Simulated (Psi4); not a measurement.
**NH (imidogen) at UHF/aug-cc-pVTZ**

What is the vertical ionisation energy of NH (imidogen) at UHF/aug-cc-pVTZ? 

The results are computed with Psi4 1.11.

**Experimental background.**

Q: What is the bond length?
A: The isotope-independent Born–Oppenheimer equilibrium distance is 103.606721 ± 0.000013 pm, derived from a Dunham analysis of rotational and ro-vibrational data for NH, ¹⁵NH, ND and ¹⁵ND [1].

Q: What are the rotational constants of ¹⁵ND?
A: Millimetre and submillimetre-wave spectroscopy of a discharge in ¹⁵N₂, D₂ and argon, in a cell cooled by liquid nitrogen, gives B₀ = 261083.4809 ± 0.0096 MHz and B₁ = 253597.797 ± 0.024 MHz, with 1σ statistical errors [1]. Zero-point motion places B₀ about 1.4 % below the equilibrium constant, as half the step from B₀ to B₁ shows.

Q: How large is the spin-spin splitting?
A: For ¹⁵ND in v = 0, the same spectra give the electron spin-spin parameter λ₀ = 27544.852 ± 0.022 MHz [1]; the zero-field splitting D is 2λ.

Q: What are the hyperfine constants?
A: In v = 0 of ¹⁵ND, the Fermi contact constants b_F are −26.519 ± 0.020 MHz for ¹⁵N and −10.062 ± 0.021 MHz for D, and the dipolar constants c are 95.154 ± 0.056 MHz and 14.236 ± 0.078 MHz [1]. The deuterium quadrupole coupling eQq is 0.271 ± 0.093 MHz [1], so its 1σ error is about a third of the value.

Q: Where does NH emit?
A: A peak at 336.0 nm in the optical emission of an Ar/H₂/N₂ hollow cathode discharge is attributed, with reference to earlier work, to the A ³Π–X ³Σ⁻ band [2]. It is the position of an emission band, not a vertical excitation energy.

Sources

[1] "The rotational spectrum of $^{15}$ND. Isotopic-independent Dunham-type analysis of the imidogen radical" (2018, arXiv:1811.02370)
[2] "Generation of Ammonia in a Pulsed Hollow Cathode Discharge Operated in an Ar/H2/N2 Gas Mixture Detected by Fourier Transform Infrared" (2024, doi:10.1021/acssuschemeng.4c08054)

The runs below aren't set against these values.

## 1. Starting point

NH has 2 atoms, charge 0, and is taken as a triplet. SMILES: `[NH]`. Geometry: the measured bond length.

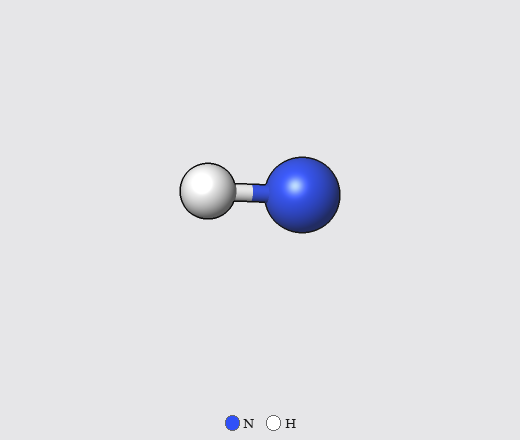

Viewed from a chosen angle; nitrogen blue, hydrogen white.

## 2. The energy at UHF/aug-cc-pVTZ

Contents of calc.py:

```python
import psi4

psi4.set_memory(1600000000)
psi4.set_num_threads(1)
psi4.set_output_file('psi4.out', False)

m = psi4.geometry("""
0 3
N      0.00000000     0.00000000     0.00000000
H      0.00000000     0.00000000     1.95815311
units au
symmetry c1
""")

options = {'basis': 'aug-cc-pVTZ', 'reference': 'uhf', 'puream': True, 'e_convergence': 1e-09, 'd_convergence': 1e-08, 'scf_type': 'pk', 'maxiter': 100}
psi4.set_options(options)

e_tot, wfn = psi4.energy('scf', return_wfn=True)
psi4.oeprop(wfn, 'MAYER_INDICES', 'WIBERG_LOWDIN_INDICES', 'LOWDIN_CHARGES')
print('E =', round(e_tot, 9))
for k, v in sorted(psi4.core.scalar_variables().items()):
    print(f'{k:45s} {v:18.10f}')
```

On the command line:

```
$ python calc.py
```

psi4.out:

```text
[...]
  Running in c1 symmetry.
[...]
  Nuclear repulsion =    3.574797069877748
[...]
  Multiplicity = 3
[...]
  Nalpha       = 5
  Nbeta        = 3
[...]
    Number of basis functions: 69
[...]
   @UHF iter   1:   -54.96278360159735   -9.01232e-01   2.39967e-03 DIIS/ADIIS
[...]
   @UHF iter  11:   -54.98255614350664   -1.48930e-11   7.24181e-09 DIIS
[...]
   @S^2 Observed:                2.016560720E+00
[...]
    Orbital Energies [Eh]
    ---------------------
    Alpha Occupied:
       1A    -15.640413     2A     -1.173833     3A     -0.586794
       4A     -0.546824     5A     -0.546824
    Alpha Virtual:
       6A      0.029415     7A      0.126017     8A      0.126017
       9A      0.126426    10A      0.161215    11A      0.238288
      12A      0.263028    13A      0.263028    14A      0.413774
      15A      0.449654    16A      0.449654    17A      0.504574
      18A      0.555986    19A      0.555986    20A      0.746588
      21A      0.746588    22A      0.766465    23A      0.797515
      24A      0.911462    25A      0.911462    26A      0.946308
[...]
  @UHF Final Energy:   -54.98255614350664
   => Energetics <=
    Nuclear Repulsion Energy =              3.5747970698777483
    One-Electron Energy =                 -81.6099409697144722
    Two-Electron Energy =                  23.0525877563300838
    Total Energy =                        -54.9825561435066419
  UHF NO Occupations:
  HONO-2 :    3  A 1.9938606
  HONO-1 :    4  A 1.0000000
[...]
 Multipole Moments:
 ------------------------------------------------------------------------------------
     Multipole            Electronic (a.u.)      Nuclear  (a.u.)        Total (a.u.)
 ------------------------------------------------------------------------------------
 L = 1.  Multiply by 2.5417464519 to convert [e a0] to [Debye]
 Dipole X            :         -0.0000000            0.0000000           -0.0000000
 Dipole Y            :         -0.0000000            0.0000000           -0.0000000
 Dipole Z            :         -0.2629011            0.9063969            0.6434958
 Magnitude           :                                                    0.6434958
[...]
```

Standard output:

```text
E = -54.982556144
CURRENT ENERGY                                    -54.9825561435
CURRENT REFERENCE ENERGY                          -54.9825561435
DD SOLVATION ENERGY                                 0.0000000000
HF KINETIC ENERGY                                  54.9325653235
HF POTENTIAL ENERGY                              -109.9151214670
HF TOTAL ENERGY                                   -54.9825561435
HF VIRIAL RATIO                                     2.0009100398
NUCLEAR REPULSION ENERGY                            3.5747970699
ONE-ELECTRON ENERGY                               -81.6099409697
PCM POLARIZATION ENERGY                             0.0000000000
PE ENERGY                                           0.0000000000
SCF ITERATION ENERGY                              -54.9825561435
SCF ITERATIONS                                     11.0000000000
SCF TOTAL ENERGY                                  -54.9825561435
TWO-ELECTRON ENERGY                                23.0525877563
```

Wall time 1.4 s (1 thread of Intel Xeon 6975P-C (Granite Rapids), shared host); peak memory 0.26 GiB.

## 3. The doublet cation: energy and forces at UHF/aug-cc-pVTZ

Contents of hn.dat:

```
memory 1600 mb

molecule m {
  1 2
  N
  H 1 1.03621
  symmetry c1
  no_reorient
  no_com
}

set basis aug-cc-pVTZ
set reference uhf
set puream true
set e_convergence 1e-09
set d_convergence 1e-08
set scf_type pk
set maxiter 100

result, w = gradient("hf", return_wfn=True)
oeprop(w, "QUADRUPOLE", "LOWDIN_CHARGES", "WIBERG_LOWDIN_INDICES")
print_variables()
```

On the command line:

```
$ psi4 hn.dat hn.out -n 1
```

hn.out:

```text
[...]
  Running in c1 symmetry.
[...]
  Nuclear repulsion =    3.574797072687968
[...]
  Multiplicity = 2
[...]
  Nalpha       = 4
  Nbeta        = 3
[...]
    Number of basis functions: 69
[...]
   @UHF iter   1:   -54.43086812695690   -3.69317e-01   5.10567e-03 ADIIS/DIIS
[...]
   @UHF iter  10:   -54.51023075444753   -8.60467e-12   9.08940e-09 DIIS
[...]
   @S^2 Observed:                7.566718035E-01
[...]
    Orbital Energies [Eh]
    ---------------------
    Alpha Occupied:
       1A    -16.210324     2A     -1.590320     3A     -1.051354
       4A     -1.039557
    Alpha Virtual:
       5A     -0.410832     6A     -0.162555     7A     -0.075511
       8A     -0.071501     9A     -0.063956    10A     -0.039861
      11A      0.002298    12A      0.037094    13A      0.038005
      14A      0.163685    15A      0.166042    16A      0.170050
      17A      0.239712    18A      0.284165    19A      0.288497
      20A      0.418003    21A      0.459466    22A      0.460416
      23A      0.478495    24A      0.617518    25A      0.617520
[...]
  @UHF Final Energy:   -54.51023075444753
   => Energetics <=
    Nuclear Repulsion Energy =              3.5747970726879683
    One-Electron Energy =                 -77.6428324044296403
    Two-Electron Energy =                  19.5578045772941422
    Total Energy =                        -54.5102307544475266
  UHF NO Occupations:
  HONO-2 :    2  A 1.9994537
  HONO-1 :    3  A 1.9972078
[...]
  -Total Gradient:
     Atom            X                  Y                   Z
    ------   -----------------  -----------------  -----------------
       1        0.000000000000     0.000000000000     0.010723067019
       2       -0.000000000000    -0.000000000000    -0.010723067019
[...]
 Multipole Moments:
 ------------------------------------------------------------------------------------
     Multipole            Electronic (a.u.)      Nuclear  (a.u.)        Total (a.u.)
 ------------------------------------------------------------------------------------
 L = 1.  Multiply by 2.5417464519 to convert [e a0] to [Debye]
 Dipole X            :          0.0000000            0.0000000            0.0000000
 Dipole Y            :         -0.0000000            0.0000000           -0.0000000
 Dipole Z            :         -0.0917945            0.9063969            0.8146024
 Magnitude           :                                                    0.8146024
 L = 2.  Multiply by 1.3450342976 to convert [e a0^2] to [Debye ang]
 Quadrupole XX       :         -3.4037036            0.0000000           -3.4037036
 Quadrupole XY       :          0.1103309            0.0000000            0.1103309
[...]
```

Run time: 1.9 s. Hardware: 1 thread of Intel Xeon 6975P-C (Granite Rapids), shared host; peak memory 0.26 GiB.

## 4. Outcome

At UHF/aug-cc-pVTZ:

| quantity | value |
| --- | --- |
| triplet NH: total energy | -54.98256 Eh |
| triplet NH: dipole moment | 1.64 D |
| triplet NH: HOMO energy (highest over α and β) | -13.83 eV |
| triplet NH: LUMO energy (lowest over α and β) | 0.80 eV |
| triplet NH: ⟨S²⟩ | 2.017 |
| doublet cation: total energy | -54.51023 Eh |
| doublet cation: HOMO energy (highest over α and β) | -27.43 eV |
| doublet cation: LUMO energy (lowest over α and β) | -11.18 eV |
| doublet cation: ⟨S²⟩ | 0.757 |
| doublet cation: largest force on an atom | 0.551 eV/Å |
| vertical ionisation energy (to the doublet cation) | 12.853 eV |

**Reading.** The vertical ionisation energy comes to 12.85 eV (296 kcal/mol).
